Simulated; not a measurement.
# C₂H₄O₂S: single points with varied inputs

Aim: run C₂H₄O₂S under a spread of inputs, and see what each costs and gives.

Computed with an electronic-structure code, Gaussian basis. Level: the settings change from run to run.

### 1 The relaxed structure

The geometry comes from an earlier relaxation with PBE0-D4 in a triple-zeta def2 set; it is a stationary point, not always the lowest conformer.

SMILES `O=COCS`, 9 atoms, charge 0, spin multiplicity 1.

Atoms are counted from 1 here; the program's logs count them from 0.

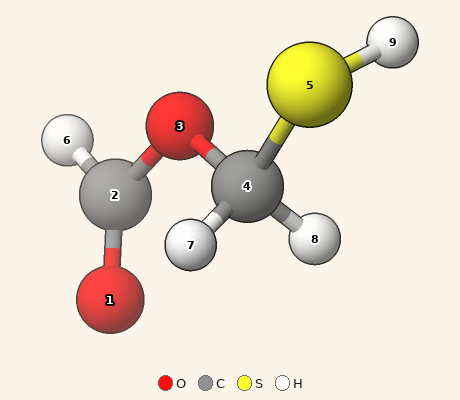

The structure; oxygen red, carbon grey, sulfur yellow, hydrogen white; atoms are numbered from 1 in the order of the file.

Coordinates:

```xyz
9

O    -1.6772    0.0931    1.3656
C    -1.6059   -0.2456    0.2212
O    -0.5082   -0.2060   -0.5361
C     0.6629    0.2898    0.1225
S     1.9765    0.5545   -1.0543
H    -2.4413   -0.6391   -0.3756
H     0.4463    1.2542    0.5837
H     0.9599   -0.4078    0.9050
H     2.2756   -0.7397   -1.2492
```

### 2 B3LYP/aug-cc-pVDZ

This run has coordinates scaled by 0.96.

in.yaml reads:

```yaml
crystal:
  periodic: [false, false, false]
  atoms:
    - {symbol: O, position_ang: [-1.610094, 0.089424, 1.310958]}
    - {symbol: C, position_ang: [-1.541704, -0.235766, 0.212384]}
    - {symbol: O, position_ang: [-0.487894, -0.197722, -0.514638]}
    - {symbol: C, position_ang: [0.636376, 0.278179, 0.117596]}
    - {symbol: S, position_ang: [1.897412, 0.532346, -1.012097]}
    - {symbol: H, position_ang: [-2.343625, -0.613550, -0.360567]}
    - {symbol: H, position_ang: [0.428437, 1.204067, 0.560353]}
    - {symbol: H, position_ang: [0.921497, -0.391452, 0.868765]}
    - {symbol: H, position_ang: [2.184556, -0.710072, -1.199265]}
basis:
  gaussian: {orbitals: aug-cc-pVDZ}
hamiltonian: {xc: {name: B3LYP}}
output: {forces: true}
```

Launch:

```bash
$ dft run in.yaml --threads 2 --pin off --events-out ev --progress --plain --max-ram 4352MiB
```

What it wrote (excerpt; [...] marks lines left out):

```text
Functional definition: B3LYP
  name "B3LYP"
  cite "Stephens, Devlin, Chabalowski & Frisch, J. Phys. Chem. 98, 11623 (1994) doi:10.1021/j100096a001"
  cite "Becke, Phys. Rev. A 38, 3098 (1988) doi:10.1103/PhysRevA.38.3098"
  cite "Lee, Yang & Parr, Phys. Rev. B 37, 785 (1988) doi:10.1103/PhysRevB.37.785"
  cite "Vosko, Wilk & Nusair, Can. J. Phys. 58, 1200 (1980) doi:10.1139/p80-159"
[...]
1530 factors; integrals over basis functions are off by at most 1.0e-3 eV
[...]
mean field -17069.09472895 eV, -627.2776614409 hartree, gradient 3.1e-5 eV, S^2 0.000000; 0 other end points of the search recorded, 0 dependent functions left out
[...]
reference -17069.09505000 eV, -627.2776732395 hartree; 24, 24 occupied and 131, 131 virtual orbitals, 1530 factors
Total energy: -17069.09505000 eV, -627.2776732395 hartree
Atom 0 at    -1.610094     0.089424     1.310958 Å, force    -0.591686     1.866043     6.457956 eV/Å
Atom 1 at    -1.541704    -0.235766     0.212384 Å, force    -1.389507    -1.402072    -3.325943 eV/Å
Atom 2 at    -0.487894    -0.197722    -0.514638 Å, force     0.785469    -0.766009    -3.058770 eV/Å
Atom 3 at     0.636376     0.278179     0.117596 Å, force     0.331049     0.127677     0.352051 eV/Å
Atom 4 at     1.897412     0.532346    -1.012097 Å, force     1.735230     2.344729    -1.474111 eV/Å
Atom 5 at    -2.343625    -0.613550    -0.360567 Å, force    -1.611001    -0.718960    -1.020969 eV/Å
Atom 6 at     0.428437     1.204067     0.560353 Å, force    -0.363333     1.715565     0.942761 eV/Å
Atom 7 at     0.921497    -0.391452     0.868765 Å, force     0.545071    -1.198322     1.519612 eV/Å
Atom 8 at     2.184556    -0.710072    -1.199265 Å, force     0.558708    -1.968652    -0.392587 eV/Å
Dipole moment:     0.097357    -0.221215    -0.170271 e Å
```

Run time: 6 s. Hardware: 2 threads of Arm Neoverse V1, shared host; peak memory 0.4 GiB.

Largest force 6.748 eV/Å, dipole 1.42 D.

### 3 SPW92/def2-SVP

This run has the search for lower states set to off.

in.yaml reads:

```yaml
crystal:
  periodic: [false, false, false]
  atoms:
    - {symbol: O, position_ang: [-1.677181, 0.093150, 1.365581]}
    - {symbol: C, position_ang: [-1.605942, -0.245590, 0.221233]}
    - {symbol: O, position_ang: [-0.508223, -0.205961, -0.536081]}
    - {symbol: C, position_ang: [0.662892, 0.289770, 0.122496]}
    - {symbol: S, position_ang: [1.976471, 0.554528, -1.054268]}
    - {symbol: H, position_ang: [-2.441276, -0.639115, -0.375591]}
    - {symbol: H, position_ang: [0.446288, 1.254236, 0.583701]}
    - {symbol: H, position_ang: [0.959892, -0.407763, 0.904964]}
    - {symbol: H, position_ang: [2.275579, -0.739658, -1.249234]}
basis:
  gaussian: {orbitals: def2-SVP}
hamiltonian: {xc: {name: SPW92}}
scf: {lower_state_search: off}
output: {forces: true}
```

Same command.

What it wrote (excerpt; [...] marks lines left out):

```text
Functional definition: SPW92
  name "SPW92"
  cite "Dirac, Proc. Camb. Phil. Soc. 26, 376 (1930) doi:10.1017/S0305004100016108"
  cite "Slater, Phys. Rev. 81, 385 (1951) doi:10.1103/PhysRev.81.385"
  cite "Perdew & Wang, Phys. Rev. B 45, 13244 (1992) doi:10.1103/PhysRevB.45.13244"
[...]
1039 factors; their error is unknown
[...]
mean field -16974.18578408 eV, -623.7898220485 hartree, gradient 1.6e-6 eV, S^2 0.000000; 0 other end points of the search recorded, 0 dependent functions left out
[...]
reference -16974.18580943 eV, -623.7898229800 hartree; 24, 24 occupied and 70, 70 virtual orbitals, 1039 factors
Total energy: -16974.18580943 eV, -623.7898229800 hartree
Atom 0 at    -1.677181     0.093150     1.365581 Å, force     0.116608     0.238156     0.653078 eV/Å
Atom 1 at    -1.605942    -0.245590     0.221233 Å, force     0.509602     0.058198    -0.238497 eV/Å
Atom 2 at    -0.508223    -0.205961    -0.536081 Å, force     0.167728     0.067177     0.155679 eV/Å
Atom 3 at     0.662892     0.289770     0.122496 Å, force    -0.258299    -0.317873    -1.048121 eV/Å
Atom 4 at     1.976471     0.554528    -1.054268 Å, force    -0.070452     0.628183     0.059801 eV/Å
Atom 5 at    -2.441276    -0.639115    -0.375591 Å, force    -0.573594    -0.289036    -0.474488 eV/Å
Atom 6 at     0.446288     1.254236     0.583701 Å, force    -0.151097     0.614454     0.368553 eV/Å
Atom 7 at     0.959892    -0.407763     0.904964 Å, force     0.162434    -0.430583     0.584881 eV/Å
Atom 8 at     2.275579    -0.739658    -1.249234 Å, force     0.097070    -0.568676    -0.060886 eV/Å
Dipole moment:     0.158823    -0.233338    -0.152027 e Å
Checks for a lower state left out: stability, starts, cluster_reference, orbital_swaps, neighbouring_geometries, increment
```

It took 0.7 s on 2 threads of Arm Neoverse V1, shared host.

Largest force 1.125 eV/Å, dipole 1.54 D.

### 4 CAM-B3LYP/def2-SVP

Options: multiplicity 3, D3(BJ) with three-body dispersion, the search for lower states set to light.

Edit in.yaml of step 3 so:

```diff
@@ -14,4 +14,4 @@
   gaussian: {orbitals: def2-SVP}
-hamiltonian: {xc: {name: SPW92}}
-scf: {lower_state_search: off}
-output: {forces: true}
+magnetization: {spin_polarized: true, initial_magnetization: 2}
+hamiltonian: {xc: {name: CAM-B3LYP}, dispersion: d3bjatm}
+scf: {lower_state_search: light}
```

Launched as before.

What it wrote (excerpt; [...] marks lines left out):

```text
Functional definition: CAM-B3LYP
  name "CAM-B3LYP"
  cite "Yanai, Tew & Handy, Chem. Phys. Lett. 393, 51 (2004) doi:10.1016/j.cplett.2004.06.011"
  cite "Iikura, Tsuneda, Yanai & Hirao, J. Chem. Phys. 115, 3540 (2001) doi:10.1063/1.1383587"
  cite "Becke, Phys. Rev. A 38, 3098 (1988) doi:10.1103/PhysRevA.38.3098"
  cite "Lee, Yang & Parr, Phys. Rev. B 37, 785 (1988) doi:10.1103/PhysRevB.37.785"
  cite "Vosko, Wilk & Nusair, Can. J. Phys. 58, 1200 (1980) doi:10.1139/p80-159"
[...]
  # Exact exchange under (alpha + beta erf(omega r))/r, Becke's under what is left of 1/r.
[...]
918 factors; integrals over basis functions are off by at most 1.2e-3 eV
251 factors; integrals over basis functions are off by at most 1.4e-5 eV
[...]
mean field -17052.66723564 eV, -626.6739621967 hartree, gradient 4.3e-5 eV, S^2 2.005484; 2 other end points of the search recorded, 0 dependent functions left out
reference -17052.66733754 eV, -626.6739659414 hartree; 25, 23 occupied and 69, 71 virtual orbitals, 918 factors
Total energy: -17052.80024618 eV, -626.6788502441 hartree
```

It took 6 s on 2 threads of Arm Neoverse V1, shared host; peak memory 0.28 GiB.

⟨S²⟩ 2.005.

### 5 wB97M-V/6-31G

Edit in.yaml of step 4 so:

```diff
@@ -13,5 +13,3 @@
 basis:
-  gaussian: {orbitals: def2-SVP}
-magnetization: {spin_polarized: true, initial_magnetization: 2}
-hamiltonian: {xc: {name: CAM-B3LYP}, dispersion: d3bjatm}
-scf: {lower_state_search: light}
+  gaussian: {orbitals: 6-31G}
+hamiltonian: {xc: {name: wB97M-V}}
```

Launched as before.

What it wrote (excerpt; [...] marks lines left out):

```text
Functional definition: wB97M-V
  name "wB97M-V"
  cite "Mardirossian & Head-Gordon, J. Chem. Phys. 144, 214110 (2016) doi:10.1063/1.4952647"
  cite "Becke, J. Chem. Phys. 107, 8554 (1997) doi:10.1063/1.475007"
  cite "Vydrov & Van Voorhis, J. Chem. Phys. 133, 244103 (2010) doi:10.1063/1.3521275"
  # Of w^i u^j: cxij and so on, Table III.
[...]
  gx(w, u) = 1 - cx + cx01*u + cx10*w
  gss(w, u) = css00 + css04*u^4 + css10*w + css20*w^2 + css43*w^4*u^3
  gos(w, u) = cos00 + cos10*w + (cos20 + cos21*u)*w^2 + (cos60 + cos61*u)*w^6
[...]
      + integral(e_c_pw_mod_opposite_spin*gos(b97_w_opposite, b97_u_opposite)) + vv10(b, c)
672 factors; integrals over basis functions are off by at most 2.7e-4 eV
255 factors; integrals over basis functions are off by at most 4.2e-6 eV
[...]
mean field -17061.76048403 eV, -627.0081329115 hartree, gradient 7.1e-6 eV, S^2 0.000000; 0 other end points of the search recorded, 0 dependent functions left out
reference -17061.76051461 eV, -627.0081340354 hartree; 24, 24 occupied and 33, 33 virtual orbitals, 672 factors
Total energy: -17061.76051461 eV, -627.0081340354 hartree
```

It took 6 s on 2 threads of Arm Neoverse V1, shared host.

### 6 r2SCANh/def2-TZVP

Options: charge +1, multiplicity 2, a grid of angular degree 47, D3(BJ) dispersion.

Edit in.yaml of step 5 so:

```diff
@@ -13,3 +13,6 @@
 basis:
-  gaussian: {orbitals: 6-31G}
-hamiltonian: {xc: {name: wB97M-V}}
+  gaussian: {orbitals: def2-TZVP, final_grid: {core_spheres: 20, valence_spheres: 16, degree: 47}}
+total_charge: 1
+magnetization: {spin_polarized: true, initial_magnetization: 1}
+hamiltonian: {xc: {name: r2SCANh}, dispersion: d3bj}
+output: {forces: true}
```

Same command.

What it wrote (excerpt; [...] marks lines left out):

```text
Warning: the engine holds no damping parameters fitted to this dispersion correction and functional, so the run takes those fitted to r2scanh beside the three-body term, which d3bj leaves out (hamiltonian.dispersion, under Limitations)
Functional definition: r2SCANh
  name "r2SCANh"
  cite "Bursch, Neugebauer, Ehlert & Grimme, J. Chem. Phys. 156, 134105 (2022) doi:10.1063/5.0086040"
  cite "Furness, Kaplan, Ning, Perdew & Sun, J. Phys. Chem. Lett. 11, 8208 (2020) doi:10.1021/acs.jpclett.0c02405"
  cite "Furness, Kaplan, Ning, Perdew & Sun, J. Phys. Chem. Lett. 11, 9248 (2020) doi:10.1021/acs.jpclett.0c03077"
  parent r2scan
[...]
1099 factors; their error is unknown
[...]
mean field -17057.31443990 eV, -626.8447438034 hartree, gradient 7.3e-5 eV, S^2 0.757757; 1 other end points of the search recorded, 0 dependent functions left out
[...]
reference -17057.31445068 eV, -626.8447441995 hartree; 24, 23 occupied and 161, 162 virtual orbitals, 1099 factors
Total energy: -17057.36483271 eV, -626.8465957048 hartree
Atom 0 at    -1.677181     0.093150     1.365581 Å, force     0.206626    -0.059530    -0.168910 eV/Å
Atom 1 at    -1.605942    -0.245590     0.221233 Å, force    -0.290257    -0.029862     0.065977 eV/Å
Atom 2 at    -0.508223    -0.205961    -0.536081 Å, force     0.504867     0.009595    -0.518215 eV/Å
Atom 3 at     0.662892     0.289770     0.122496 Å, force    -0.368205     0.378656     0.663564 eV/Å
Atom 4 at     1.976471     0.554528    -1.054268 Å, force    -0.381109    -0.031185     0.003580 eV/Å
Atom 5 at    -2.441276    -0.639115    -0.375591 Å, force    -0.045993     0.029853     0.090422 eV/Å
Atom 6 at     0.446288     1.254236     0.583701 Å, force     0.066167     0.069891    -0.062033 eV/Å
Atom 7 at     0.959892    -0.407763     0.904964 Å, force     0.224545    -0.131617     0.008363 eV/Å
Atom 8 at     2.275579    -0.739658    -1.249234 Å, force     0.083360    -0.235802    -0.082749 eV/Å
Dipole moment:     0.537248    -0.167911    -0.360522 e Å
```

It took 18 s on 2 threads of Arm Neoverse V1, shared host; peak memory 0.58 GiB.

Largest force 0.848 eV/Å, ⟨S²⟩ 0.758.

### 7 PBE-QIDH/def2-TZVPP

Options: relativity set to none.

Edit in.yaml of step 6 so:

```diff
@@ -13,6 +13,3 @@
 basis:
-  gaussian: {orbitals: def2-TZVP, final_grid: {core_spheres: 20, valence_spheres: 16, degree: 47}}
-total_charge: 1
-magnetization: {spin_polarized: true, initial_magnetization: 1}
-hamiltonian: {xc: {name: r2SCANh}, dispersion: d3bj}
-output: {forces: true}
+  gaussian: {orbitals: def2-TZVPP}
+hamiltonian: {xc: {name: PBE-QIDH}, pseudopotentials: {relativity: none}}
```

Same command.

What it wrote (excerpt; [...] marks lines left out):

```text
Functional definition: PBE-QIDH
  name "PBE-QIDH"
  cite "Brémond, Sancho-García, Pérez-Jiménez & Adamo, J. Chem. Phys. 141, 031101 (2014) doi:10.1063/1.4890314"
  cite "Perdew, Burke & Ernzerhof, Phys. Rev. Lett. 77, 3865 (1996) doi:10.1103/PhysRevLett.77.3865"
[...]
1346 factors; integrals over basis functions are off by at most 1.2e-3 eV
[...]
mean field -17047.53981258 eV, -626.4855328747 hartree, gradient 3.8e-6 eV, S^2 0.000000; 0 other end points of the search recorded, 0 dependent functions left out
9 core orbitals not correlated: weight in the atoms' cores, before any rotation towards them, 1.000 or more for the frozen orbitals, at most 0.000 for the correlated occupied ones
reference -17047.53982306 eV, -626.4855332601 hartree; 15, 15 occupied and 198, 198 virtual orbitals, 1346 factors
second order -29.67667015 eV of doubles, -0.00000000 eV of singles
Total energy: -17057.43204645 eV, -626.8490657643 hartree
```

Run time: 7.5 s. Hardware: 2 threads of Arm Neoverse V1, shared host; peak memory 0.52 GiB.

### 8 wB97X/def2-mTZVPP

Set apart from the defaults: charge -1, multiplicity 2, restricted open-shell orbitals, the search for lower states set to off.

Edit in.yaml of step 7 so:

```diff
@@ -13,3 +13,6 @@
 basis:
-  gaussian: {orbitals: def2-TZVPP}
-hamiltonian: {xc: {name: PBE-QIDH}, pseudopotentials: {relativity: none}}
+  gaussian: {orbitals: def2-mTZVPP}
+total_charge: -1
+magnetization: {spin_polarized: false, initial_magnetization: 1}
+hamiltonian: {xc: {name: wB97X}}
+scf: {lower_state_search: off}
```

The command is unchanged.

What it wrote (excerpt; [...] marks lines left out):

```text
Functional definition: wB97X
  name "wB97X"
  cite "Chai & Head-Gordon, J. Chem. Phys. 128, 084106 (2008) doi:10.1063/1.2834918"
  cite "Becke, J. Chem. Phys. 107, 8554 (1997) doi:10.1063/1.475007"
[...]
  # The coefficients of nought are those of the uniform gas.
[...]
      + exact_x_lr(omega)
[...]
      + integral(e_c_pw_opposite_spin*poly(b97_u_opposite, 1, cos1, cos2, cos3, cos4))
[...]
1153 factors; their error is unknown
303 factors; integrals over basis functions are off by at most 9.5e-6 eV
[...]
mean field -17066.98767046 eV, -627.2002284696 hartree, gradient 5.3e-6 eV, S^2 0.750000; 0 other end points of the search recorded, 0 dependent functions left out
reference -17066.98764858 eV, -627.2002276655 hartree; 25, 24 occupied and 108, 109 virtual orbitals, 1153 factors
Total energy: -17066.98764858 eV, -627.2002276655 hartree
Checks for a lower state left out: stability, starts, cluster_reference, orbital_swaps, neighbouring_geometries, increment
```

Run time: 7 s. Hardware: 2 threads of Arm Neoverse V1, shared host; peak memory 0.38 GiB.

### 9 B97/def2-TZVPP

Options: the search for lower states set to light.

Edit in.yaml of step 8 so:

```diff
@@ -13,6 +13,5 @@
 basis:
-  gaussian: {orbitals: def2-mTZVPP}
-total_charge: -1
-magnetization: {spin_polarized: false, initial_magnetization: 1}
-hamiltonian: {xc: {name: wB97X}}
-scf: {lower_state_search: off}
+  gaussian: {orbitals: def2-TZVPP}
+hamiltonian: {xc: {name: B97}}
+scf: {lower_state_search: light}
+output: {forces: true}
```

The command is unchanged.

What it wrote (excerpt; [...] marks lines left out):

```text
Functional definition: B97
  name "B97"
  cite "Becke, J. Chem. Phys. 107, 8554 (1997) doi:10.1063/1.475007"
[...]
      + integral(e_c_pw_opposite_spin*poly(b97_u_opposite, cos0, cos1, cos2))
1194 factors; their error is unknown
[...]
mean field -17067.84229862 eV, -627.2316354752 hartree, gradient 3.9e-5 eV, S^2 0.000000; 0 other end points of the search recorded, 0 dependent functions left out
[...]
reference -17067.84232151 eV, -627.2316363166 hartree; 24, 24 occupied and 198, 198 virtual orbitals, 1194 factors
Total energy: -17067.84232151 eV, -627.2316363166 hartree
Atom 0 at    -1.677181     0.093150     1.365581 Å, force    -0.096295     0.115022     0.448515 eV/Å
Atom 1 at    -1.605942    -0.245590     0.221233 Å, force    -0.271771    -0.138252    -0.218900 eV/Å
Atom 2 at    -0.508223    -0.205961    -0.536081 Å, force     0.007692    -0.096124    -0.301251 eV/Å
Atom 3 at     0.662892     0.289770     0.122496 Å, force     0.048589     0.072281     0.305942 eV/Å
Atom 4 at     1.976471     0.554528    -1.054268 Å, force     0.294178     0.088874    -0.232115 eV/Å
Atom 5 at    -2.441276    -0.639115    -0.375591 Å, force    -0.021333    -0.007346    -0.006307 eV/Å
Atom 6 at     0.446288     1.254236     0.583701 Å, force     0.005038     0.011346     0.009768 eV/Å
Atom 7 at     0.959892    -0.407763     0.904964 Å, force     0.007157    -0.007857     0.014633 eV/Å
Atom 8 at     2.275579    -0.739658    -1.249234 Å, force     0.026745    -0.037942    -0.020285 eV/Å
Dipole moment:     0.120622    -0.216639    -0.181875 e Å
```

Wall time 10 s (2 threads of Arm Neoverse V1, shared host); peak memory 0.58 GiB.

Largest force 0.473 eV/Å, dipole 1.48 D.

### 10 BLYP/aug-cc-pVDZ

Set apart from the defaults: unrestricted orbitals, coordinates scaled by 1.05.

in.yaml reads:

```yaml
crystal:
  periodic: [false, false, false]
  atoms:
    - {symbol: O, position_ang: [-1.761041, 0.097808, 1.433861]}
    - {symbol: C, position_ang: [-1.686239, -0.257869, 0.232295]}
    - {symbol: O, position_ang: [-0.533634, -0.216259, -0.562885]}
    - {symbol: C, position_ang: [0.696037, 0.304259, 0.128620]}
    - {symbol: S, position_ang: [2.075295, 0.582254, -1.106981]}
    - {symbol: H, position_ang: [-2.563339, -0.671070, -0.394370]}
    - {symbol: H, position_ang: [0.468603, 1.316948, 0.612886]}
    - {symbol: H, position_ang: [1.007887, -0.428151, 0.950212]}
    - {symbol: H, position_ang: [2.389358, -0.776641, -1.311696]}
basis:
  gaussian: {orbitals: aug-cc-pVDZ}
magnetization: {spin_polarized: true, initial_magnetization: 0}
hamiltonian: {xc: {name: BLYP}}
output: {forces: true}
```

The command is unchanged.

What it wrote (excerpt; [...] marks lines left out):

```text
Functional definition: BLYP
  name "BLYP"
  cite "Becke, Phys. Rev. A 38, 3098 (1988) doi:10.1103/PhysRevA.38.3098"
  cite "Lee, Yang & Parr, Phys. Rev. B 37, 785 (1988) doi:10.1103/PhysRevB.37.785"
[...]
1392 factors; their error is unknown
[...]
mean field -17067.61579827 eV, -627.2233117409 hartree, gradient 6.8e-5 eV, S^2 0.000000; 0 other end points of the search recorded, 0 dependent functions left out
[...]
reference -17067.61622953 eV, -627.2233275894 hartree; 24, 24 occupied and 131, 131 virtual orbitals, 1392 factors
Total energy: -17067.61622953 eV, -627.2233275894 hartree
Atom 0 at    -1.761041     0.097808     1.433861 Å, force     0.171675    -0.756372    -2.578372 eV/Å
Atom 1 at    -1.686239    -0.257869     0.232295 Å, force    -0.017326     0.406494     1.309931 eV/Å
Atom 2 at    -0.533634    -0.216259    -0.562885 Å, force    -0.355529     0.198843     0.903740 eV/Å
Atom 3 at     0.696037     0.304259     0.128620 Å, force     0.070593     0.195233     0.832725 eV/Å
Atom 4 at     2.075295     0.582254    -1.106981 Å, force    -0.456625    -0.953831     0.315753 eV/Å
Atom 5 at    -2.563339    -0.671070    -0.394370 Å, force     0.999066     0.444007     0.627790 eV/Å
Atom 6 at     0.468603     1.316948     0.612886 Å, force     0.185339    -1.068919    -0.608918 eV/Å
Atom 7 at     1.007887    -0.428151     0.950212 Å, force    -0.379296     0.698805    -0.962609 eV/Å
Atom 8 at     2.389358    -0.776641    -1.311696 Å, force    -0.217896     0.835739     0.159960 eV/Å
Dipole moment:     0.153235    -0.198786    -0.191176 e Å
```

It took 6.5 s on 2 threads of Arm Neoverse V1, shared host.

Largest force 2.693 eV/Å, dipole 1.52 D, ⟨S²⟩ 0.000.

### 11 All runs side by side

```
              level  charge  multiplicity  geometry  functions  energy (eV)   time
  B3LYP/aug-cc-pVDZ       0             1    scaled        155   -17069.095    6 s
     SPW92/def2-SVP       0             1   relaxed         94   -16974.186  0.7 s
 CAM-B3LYP/def2-SVP       0             3   relaxed         94   -17052.800    6 s
      wB97M-V/6-31G       0             1   relaxed         57   -17061.761    6 s
  r2SCANh/def2-TZVP       1             2   relaxed        185   -17057.365   18 s
PBE-QIDH/def2-TZVPP       0             1   relaxed        222   -17057.432  7.5 s
  wB97X/def2-mTZVPP      -1             2   relaxed        133   -17066.988    7 s
     B97/def2-TZVPP       0             1   relaxed        222   -17067.842   10 s
   BLYP/aug-cc-pVDZ       0             1    scaled        155   -17067.616  6.5 s
```

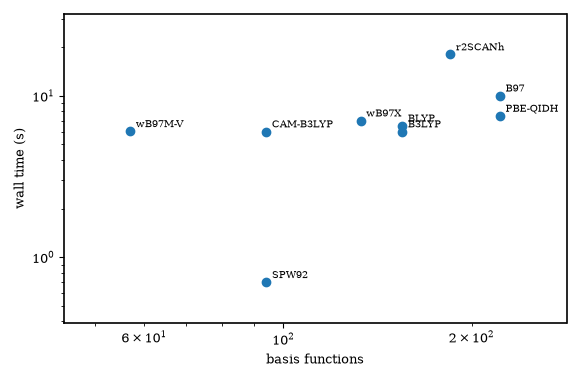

Wall time against the number of basis functions (shared host).

### 12 What came out

| quantity | value |
| --- | --- |
| runs | 9 |
| quickest | SPW92/def2-SVP, 0.7 s |
| slowest | r2SCANh/def2-TZVP, 18 s |
| spread of total energies, same state and geometry | 93.7 eV |
| dipole, same state and geometry | 1.48 to 1.54 D |

r2SCANh/def2-TZVP took 26 times as long as SPW92/def2-SVP. The jobs differ in tasks and options as well as level. Total energies at one charge and spin differ by 94 eV between levels, so only differences within one level mean anything. At the PBE0-D4/def2-TZVP geometry and in the same state, runs without warnings or point charges leave forces up to 1.13 eV/Å (SPW92/def2-SVP), against 6.7 eV/Å where the atoms were moved.
